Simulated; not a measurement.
# How cubic BN expands on heating

BN (space group F4̄3m, No. 216), a = 3.580 Å. Computed with LDA phonons from the program in the quasi-harmonic approximation.

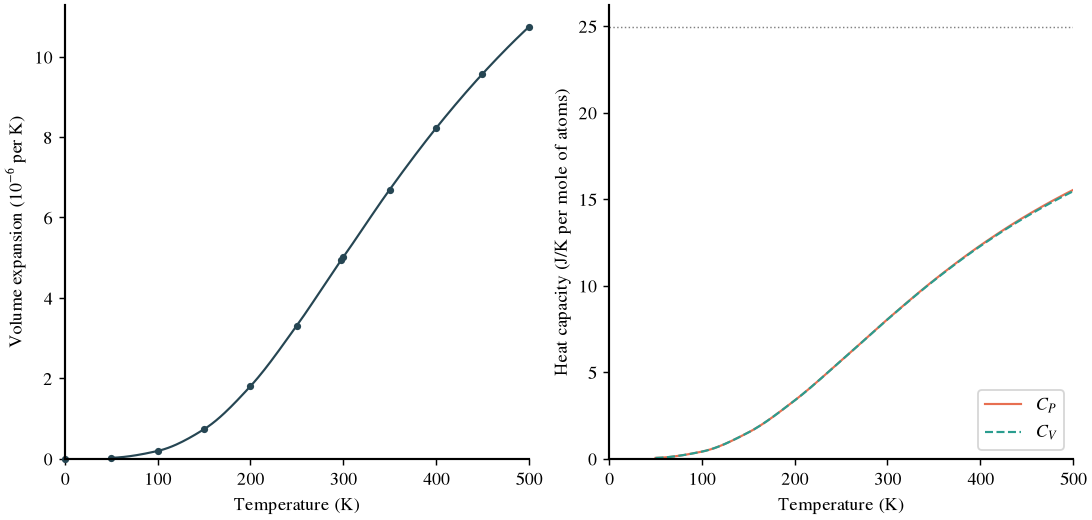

At 300 K the volume grows by 5.0 × 10⁻⁶ per kelvin, which is 1.7 × 10⁻⁶ for a length. At 500 K the heat capacity at constant pressure exceeds that at constant volume by 0.08 J/K per mole of atoms. These are quasi-harmonic values: phonons at several volumes, no other anharmonic effects.

Cost of the run (DFPT phonons and thermal expansion, LDA, BN, 2 atoms, k-mesh 12×12×12, cutoff 487.2 eV, q-mesh 4×4×4): 90 s of wall time on 8 threads of Arm Neoverse V1, shared host.
